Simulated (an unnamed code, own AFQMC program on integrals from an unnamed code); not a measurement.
# BCN (triplet): quantum Monte Carlo beside coupled cluster at angle B1–C2–N3 = 103.4°, cc-pVDZ, part 2 of 2

unnamed code, Gaussian basis, and an in-house AFQMC program on its integrals; all values are calculated; cc-pVDZ, frozen cores.

**13. CCSD(T) on UHF**

Contents of in.yaml:

```yaml
crystal:
  periodic: [false, false, false]
  atoms:
    - {symbol: B, position_ang: [0.359717, 0.000000, 1.153181]}
    - {symbol: C, position_ang: [-0.539459, 0.000000, 0.014627]}
    - {symbol: N, position_ang: [0.184939, 0.000000, -0.902619]}
basis:
  gaussian: {orbitals: cc-pVDZ}
magnetization: {spin_polarized: true, initial_magnetization: 2}
correlation: {method: ccsd_t, electrons: outside_noble_gas, hamiltonian_folder: ham}
```

Run with:

```console
dft run in.yaml --threads 1 --pin off --events-out ev --progress --plain --max-ram 1382MiB
```

Output, shortened:

```text
Functional definition: HF
  name "HF"
  cite "Fock, Z. Phys. 61, 126 (1930) doi:10.1007/BF01340294"
  parent pbe
[...]
404 factors; integrals over basis functions are off by at most 6.5e-4 eV
[...]
mean field -3179.19483260 eV, -116.8332551622 hartree, gradient 1.9e-6 eV, S^2 2.212605; 7 other end points of the search recorded, 0 dependent functions left out
determinant -3179.19483260 eV, -116.8332551622 hartree, with singles and doubles -3187.75567545 eV, -117.1478603345 hartree
determinant -3178.28435279 eV, -116.7997956464 hartree, with singles and doubles -3186.83758102 eV, -117.1141209862 hartree
determinant -3176.78081531 eV, -116.7445416633 hartree, with singles and doubles -3185.48178791 eV, -117.0642965085 hartree
3 core orbitals not correlated: weight in the atoms' cores, before any rotation towards them, 1.000 or more for the frozen orbitals, at most 0.000 for the correlated occupied ones
reference -3179.19483260 eV, -116.8332551622 hartree; 7, 5 occupied and 32, 34 virtual orbitals, 404 factors
second order -7.77864578 eV of doubles, -0.00000000 eV of singles
cycle   1  -8.56192209 eV  change   -1.1e-3 eV  update   2.6e-3
[...]
cycle   8  -8.56465434 eV  change   -8.6e-7 eV  update   6.1e-6
perturbative correction -0.40030340 eV, -0.0147108786 hartree
Total energy: -3188.15979033 eV, -117.1627112824 hartree
```

Run time: 1.3 s. Hardware: 1 thread of AMD EPYC 9R45 (Zen 5), shared host.

From the report: ⟨S²⟩ of the determinant 2.213 (pure triplet: 2.00); correlation -8.9650 eV; T1 0.046; largest double amplitude 0.07.

This run also writes the integrals to the folder ham.

**14. CCSDT(Q) on UHF**

Edit in.yaml of step 13 so:

```diff
@@ -9,2 +9,2 @@
 magnetization: {spin_polarized: true, initial_magnetization: 2}
-correlation: {method: ccsd_t, electrons: outside_noble_gas, hamiltonian_folder: ham}
+correlation: {method: ccsdt_q, electrons: outside_noble_gas}
```

Same command.

Output, shortened:

```text
Functional definition: HF
  name "HF"
  cite "Fock, Z. Phys. 61, 126 (1930) doi:10.1007/BF01340294"
  parent pbe
[...]
788 factors; integrals over basis functions are off by at most 1.3e-7 eV
[...]
mean field -3179.19487704 eV, -116.8332567956 hartree, gradient 1.7e-6 eV, S^2 2.212603; 7 other end points of the search recorded, 0 dependent functions left out
determinant -3179.19487704 eV, -116.8332567956 hartree, with singles and doubles -3187.75571304 eV, -117.1478617159 hartree
determinant -3178.28439565 eV, -116.7997972215 hartree, with singles and doubles -3186.83761843 eV, -117.1141223612 hartree
determinant -3176.78085285 eV, -116.7445430428 hartree, with singles and doubles -3185.48182278 eV, -117.0642977899 hartree
3 core orbitals not correlated: weight in the atoms' cores, before any rotation towards them, 1.000 or more for the frozen orbitals, at most 0.000 for the correlated occupied ones
reference -3179.19487704 eV, -116.8332567956 hartree; 7, 5 occupied and 32, 34 virtual orbitals, 788 factors
second order -7.77865136 eV of doubles, -0.00000000 eV of singles
cycle   1  -7.93648935 eV  change   -1.6e-1 eV  update   1.1e-1
[...]
cycle  21  -8.99972425 eV  change   -7.1e-7 eV  update   7.7e-7
perturbative correction -0.04607467 eV, -0.0016932130 hartree
Total energy: -3188.24067597 eV, -117.1656837747 hartree
```

Wall time 14 s (1 thread of AMD EPYC 9R45 (Zen 5), shared host); peak memory 0.42 GiB.

From the report: ⟨S²⟩ of the determinant 2.213 (pure triplet: 2.00); correlation -9.0458 eV; T1 0.049; largest double amplitude 0.08.

**15. Phaseless AFQMC, CISD trial on UHF**

It reads the integrals that the CCSD(T) run on this determinant wrote.

Run with:

```console
afqmc ham --method phaseless --trial cisd --walkers 60 --populations 1 --least-time 40 --time-step 0.005 --steps-per-block 50 --equilibration-blocks 28 --max-blocks 300 --target-error 0.00042 --factor-cut 1e-05 --start spin_pure --seed 802 --release-times 0.24,0.51,0.99,1.62,2.4 --release-step 0.03 --release-every 4 --taylor-order 6
```

Output:

```text
orbitals 39  electrons 7 5  factors 310 of 404
reference energy -116.83325516 Eh
CCSD correlation -0.31474519 Eh in 15 cycles, weight of the determinant in the CISD state 0.8270
energy of the start -117.132200 Eh
 block  time / (1/Eh)  mean weight  energy / Eh
     1     0.250  0.9994  -117.137077
     2     0.500  0.9986  -117.144513
     3     0.750  1.0009  -117.152077
     4     1.000  0.9981  -117.152259
     5     1.250  1.0019  -117.160216
     6     1.500  0.9990  -117.160333
     7     1.750  0.9979  -117.160365
     8     2.000  0.9984  -117.158092
     9     2.250  1.0015  -117.168806
    10     2.500  0.9978  -117.180223
    17     4.250  1.0000  -117.184998
    25     6.250  1.0024  -117.236673
    33     8.250  0.9970  -117.157364
    41    10.250  1.0022  -117.160699
    49    12.250  0.9984  -117.152891
    57    14.250  0.9999  -117.157705
    65    16.250  0.9954  -117.164556
    73    18.250  0.9970  -117.156297
    81    20.250  0.9989  -117.161541
    89    22.250  1.0027  -117.171109
    97    24.250  0.9983  -117.183349
   105    26.250  1.0018  -117.158514
   113    28.250  0.9994  -117.161740
   121    30.250  0.9992  -117.165323
   129    32.250  1.0003  -117.153365
   137    34.250  0.9971  -117.158891
   145    36.250  1.0020  -117.150657
   153    38.250  1.0006  -117.176733
   161    40.250  1.0014  -117.182048
   169    42.250  1.0016  -117.170676
   177    44.250  1.0022  -117.162896
   185    46.250  1.0020  -117.157930
   193    48.250  1.0015  -117.172229
   201    50.250  0.9996  -117.157813
   209    52.250  1.0032  -117.162941
   217    54.250  0.9988  -117.157147
   225    56.250  0.9987  -117.155778
   233    58.250  1.0008  -117.182552
   241    60.250  1.0018  -117.177917
   249    62.250  0.9983  -117.155172
   257    64.250  0.9984  -117.169723
   265    66.250  1.0003  -117.153780
   273    68.250  0.9984  -117.160211
   281    70.250  1.0003  -117.162207
   289    72.250  0.9976  -117.170699
   297    74.250  1.0031  -117.161889
   305    76.250  1.0036  -117.155610
   313    78.250  1.0008  -117.157909
   321    80.250  1.0001  -117.170154
blocks merged  error / Eh  count
     1  0.000588  300
     2  0.000676  150
     4  0.000767  75
     8  0.000888  37
    16  0.000912  18
    32  0.000680  9
released: time / (1/Eh)  energy / Eh  error  mean overlap
  0.24  -117.165976  0.000976  0.9906
  0.51  -117.165808  0.000788  0.9919
  0.99  -117.166915  0.001112  0.9715
  1.62  -117.165295  0.000899  0.9840
  2.40  -117.164768  0.001170  0.9765
energy -117.165555 +/- 0.000912 Eh
```

Energy -3188.2372 ± 0.0248 eV. Caveats: constraint bias not in the error; error above the target.

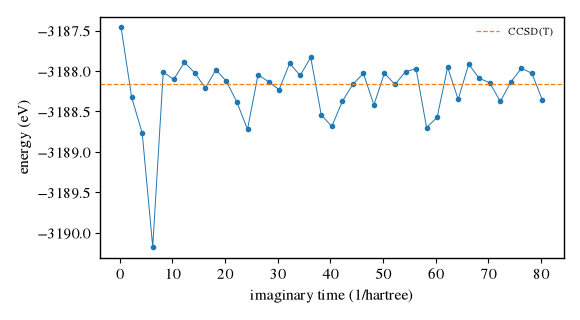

Block energies along the walk.

**16. Phaseless AFQMC, single-determinant trial on UHF**

It reads the integrals that the CCSD(T) run on this determinant wrote.

Run with:

```console
afqmc ham --method phaseless --trial hf --walkers 120 --populations 1 --least-time 40 --time-step 0.005 --steps-per-block 20 --equilibration-blocks 112 --max-blocks 600 --target-error 0.00126 --factor-cut 1e-05 --start spin_pure --seed 9670 --taylor-order 6
```

Output:

```text
orbitals 39  electrons 7 5  factors 310 of 404
reference energy -116.83325516 Eh
CCSD correlation -0.31474519 Eh in 15 cycles, weight of the determinant in the CISD state 0.8270
energy of the start -116.840790 Eh
 block  time / (1/Eh)  mean weight  energy / Eh
     1     0.100  1.0017  -116.915160
     2     0.200  1.0008  -116.964532
     3     0.300  1.0027  -116.992370
     4     0.400  1.0009  -117.043988
     5     0.500  1.0006  -117.055218
     6     0.600  1.0001  -117.090809
     7     0.700  1.0023  -117.090729
     8     0.800  1.0007  -117.089692
     9     0.900  1.0005  -117.117354
    10     1.000  0.9971  -117.116167
    18     1.800  1.0020  -117.173332
    35     3.500  0.9984  -117.158652
    52     5.200  1.0017  -117.117551
    69     6.900  1.0002  -117.139441
    86     8.600  1.0034  -117.134293
   103    10.300  1.0004  -117.153468
   120    12.000  0.9986  -117.215863
   137    13.700  1.0010  -117.177420
   154    15.400  0.9974  -117.155151
   171    17.100  0.9992  -117.124094
   188    18.800  1.0029  -117.207136
   205    20.500  1.0018  -117.214465
   222    22.200  1.0008  -117.188527
   239    23.900  0.9997  -117.169401
   256    25.600  0.9977  -117.171253
   273    27.300  0.9997  -117.133944
   290    29.000  0.9981  -117.162743
   307    30.700  1.0004  -117.131820
   324    32.400  0.9991  -117.183829
   341    34.100  0.9995  -117.135942
   358    35.800  1.0004  -117.169065
   375    37.500  1.0007  -117.151059
   392    39.200  1.0006  -117.156550
   409    40.900  1.0011  -117.156641
   426    42.600  1.0004  -117.150735
   443    44.300  1.0005  -117.159134
   460    46.000  1.0007  -117.199112
   477    47.700  0.9979  -117.174222
   494    49.400  0.9995  -117.191402
   511    51.100  0.9994  -117.136384
   528    52.800  1.0007  -117.168364
   545    54.500  1.0006  -117.178384
   562    56.200  1.0022  -117.214433
   579    57.900  1.0000  -117.143616
   596    59.600  1.0016  -117.161973
   613    61.300  1.0003  -117.129768
   630    63.000  1.0002  -117.151565
   647    64.700  0.9972  -117.165869
   664    66.400  0.9991  -117.163395
   681    68.100  0.9979  -117.132684
   698    69.800  1.0007  -117.163716
blocks merged  error / Eh  count
     1  0.001089  600
     2  0.001434  300
     4  0.001789  150
     8  0.002138  75
    16  0.002300  37
    32  0.002396  18
    64  0.002396  9
energy -117.168246 +/- 0.002396 Eh
```

Energy -3188.3104 ± 0.0652 eV. Caveats: constraint bias not in the error; error above the target.

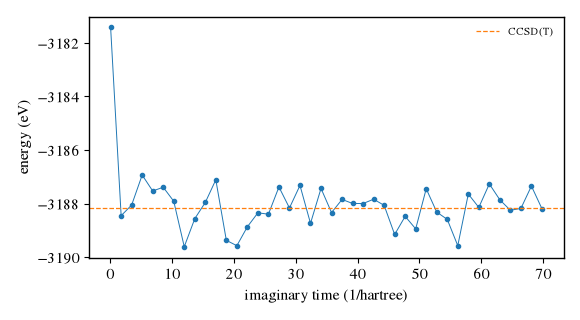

Block energies along the walk.

**17. Free-projection AFQMC, CISD trial on UHF**

It reads the integrals that the CCSD(T) run on this determinant wrote.

Run with:

```console
afqmc ham --method free --trial cisd --walkers 60 --time-step 0.03 --max-blocks 80 --target-error 0.00042 --factor-cut 1e-05 --seed 4029 --times 0,0.21,0.42,0.81,1.2,1.8,2.4,3 --taylor-order 8
```

Output:

```text
orbitals 39  electrons 7 5  factors 310 of 404
reference energy -116.83325516 Eh
CCSD correlation -0.31474519 Eh in 15 cycles, weight of the determinant in the CISD state 0.8270
repeat  energy at the last time / Eh  error
    10  -117.164916  0.003397
    20  -117.163401  0.003101
    30  -117.163339  0.002213
    40  -117.165539  0.002042
    50  -117.165567  0.001744
    60  -117.165338  0.001617
    70  -117.165690  0.001517
    80  -117.165702  0.001387
time / (1/Eh)  energy / Eh  error  mean overlap
  0.00  -117.148463  0.000385  1.2096
  0.21  -117.156631  0.000514  1.2077
  0.42  -117.159718  0.000529  1.2169
  0.81  -117.163164  0.000607  1.2202
  1.20  -117.163850  0.000749  1.2351
  1.80  -117.164045  0.000848  1.2467
  2.40  -117.163842  0.001034  1.2625
  3.00  -117.165702  0.001387  1.2668
energy -117.165702 +/- 0.001387 Eh
```

Energy -3188.2412 ± 0.0377 eV. The run doesn't count as converged. Caveats: remainder of the start not in the error; start is not spin pure; error above the target.

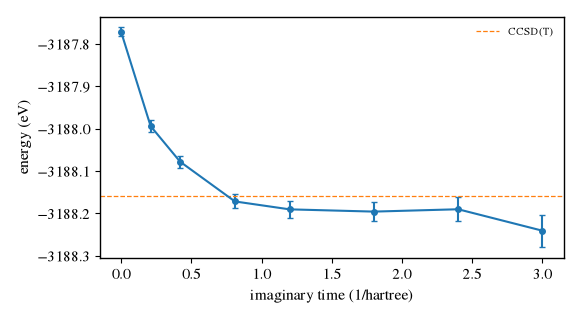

Energy against projection time, with error bars.

**18. AFQMC on the ladder**

On the ROHF determinant, counted from CCSDT(Q) (a yardstick, not exact):

```
                                                   level  energy (eV)  from CCSDT(Q) (kJ/mol)  statistical error (kJ/mol)
                                                      HF   -3178.9540                  +896.0                                     
                                                     MP2   -3187.3133                   +89.4                                     
                                                    CCSD   -3187.7512                   +47.2                                     
                                                 CCSD(T)   -3188.1735                    +6.5                                     
                                                CCSDT(Q)   -3188.2404                     0.0                                     
     Phaseless AFQMC, CISD trial, step 0.005, 60 walkers   -3188.2121                    +2.7                         2.7
Free-projection AFQMC, CISD trial, step 0.03, 60 walkers   -3188.2253                    +1.5                         3.1
```

On the UHF determinant, counted from CCSDT(Q) (a yardstick, not exact):

| level | energy (eV) | from CCSDT(Q) (kJ/mol) | statistical error (kJ/mol) |
| --- | --- | --- | --- |
| HF | -3179.1948 | +872.8 |  |
| MP2 | -3186.9735 | +122.3 |  |
| CCSD | -3187.7595 | +46.4 |  |
| CCSD(T) | -3188.1598 | +7.8 |  |
| CCSDT(Q) | -3188.2407 | 0.0 |  |
| Phaseless AFQMC, CISD trial, step 0.005, 60 walkers | -3188.2372 | +0.3 | 2.4 |
| Phaseless AFQMC, single-determinant trial, step 0.005, 120 walkers | -3188.3104 | -6.7 | 6.3 |

The functionals' totals stand on their own zeros and serve differences with other points: PBE -3192.886 eV; r2SCAN -3195.300 eV; PBE0 -3193.009 eV; B3LYP -3196.949 eV; wB97M-V -3195.887 eV; B2PLYP -3193.777 eV.

**19. Summary of results**

What follows sums up all 2 parts.

| quantity | value |
| --- | --- |
| CCSD(T) on ROHF from CCSDT(Q) | +6.5 kJ/mol |
| Phaseless AFQMC, CISD trial on ROHF from CCSDT(Q) | +2.7 ± 2.7 kJ/mol |
| Free-projection AFQMC, CISD trial on ROHF from CCSDT(Q) | +1.5 ± 3.1 kJ/mol |
| CCSD(T) on UHF from CCSDT(Q) | +7.8 kJ/mol |
| Phaseless AFQMC, CISD trial on UHF from CCSDT(Q) | +0.3 ± 2.4 kJ/mol |
| Phaseless AFQMC, single-determinant trial on UHF from CCSDT(Q) | -6.7 ± 6.3 kJ/mol |

On ROHF the phaseless walk with the CISD trial lies +2.7 kJ/mol from CCSDT(Q), within three error bars. Free projection has no constraint; at the last time it gives +1.5 ± 3.1 kJ/mol. On UHF the phaseless walk with the CISD trial lies +0.3 kJ/mol from CCSDT(Q), within three error bars. Error bars are statistical and leave out the constraint, the time step and what remains of the start.
